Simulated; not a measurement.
# Vibrational modes of Sn

Sn in the tetragonal space group I4₁/amd. The arrows show how the atoms move in two of the vibrations at the zone centre; half a period later all arrows turn round. Modes computed with LDA by linear response, at the computed lattice constants.

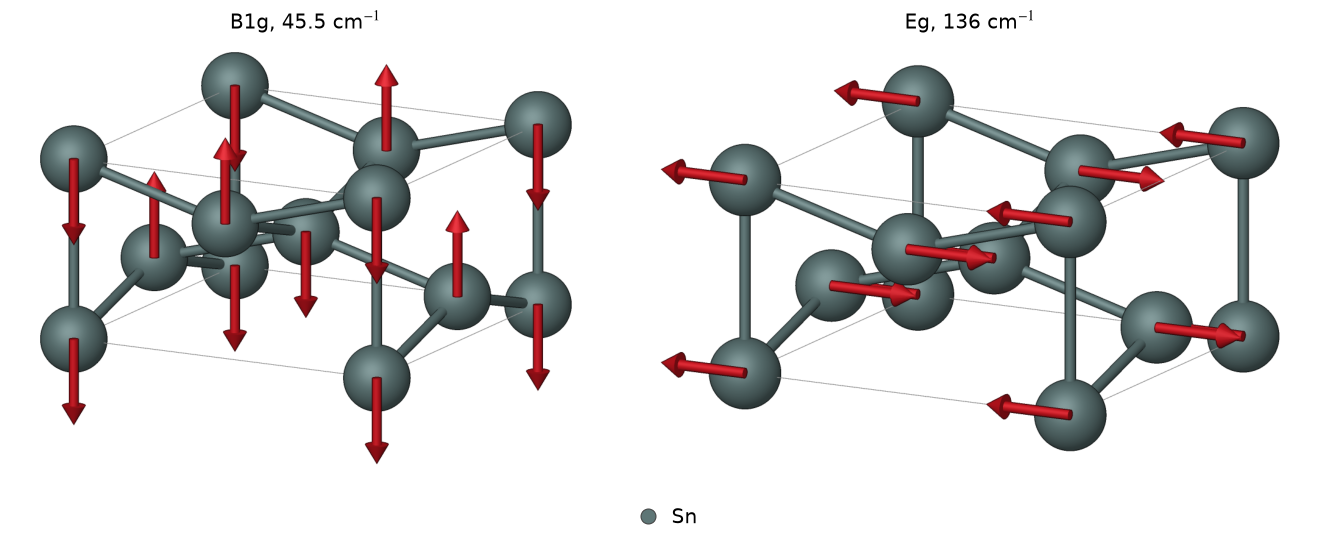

- The B1g mode at 45.5 cm⁻¹.
- The Eg mode at 136 cm⁻¹ is twofold, so the motion can also point elsewhere.

The run (DFPT phonons, LDA, Sn, 2 atoms, k-mesh 20×20×20, cutoff 420 eV) took 76 s on 4 threads of Arm Neoverse V1, shared host.
